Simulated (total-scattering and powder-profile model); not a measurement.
# Reading crystallite size from peak widths: PNO

PNO (space group P3₂, No. 145), a = 4.784 Å and c = 5.281 Å (computed by DFT). The lines were simulated for Cu Kα₁ and Kα₂ radiation with everything equal but the crystallites: large ones, ones of 30 nm and 8 nm, and ones with a microstrain of 0.4 %. The left panel shows the shape that the simulation gives one line, without its neighbours; the right one shows the widths of all lines. All widths are those of the Kα₁ line alone; the Kα₂ line beside it widens the peak that is measured.

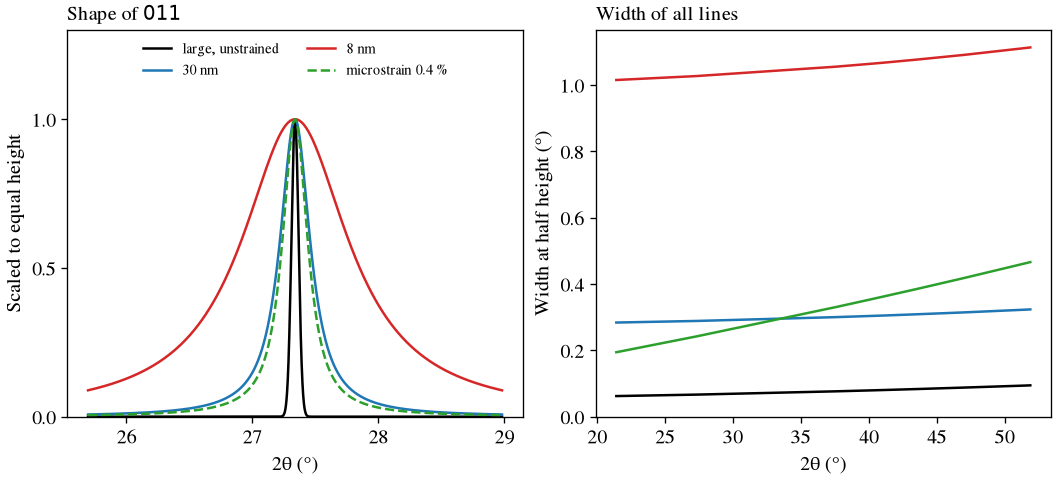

(011) at 27.3° is 0.067° wide for large, unstrained crystallites, which is the instrument's share, and 1.027° for crystallites of 8 nm. Scherrer's formula D = 0.9λ/(β cos θ), with the difference of 0.960° as β, gives 8.5 nm, close to the 8 nm put in. Microstrain, a spread of the lattice constants, broadens lines by 4ε tan θ and so acts most at high angles (0.194° to 0.466° wide over this range at 0.4 %), while the size broadens them by 1/cos θ, nearly evenly at low angles. That difference tells the two apart. The structure is taken as given: this run doesn't tell whether it is the form that the compound takes at room conditions.
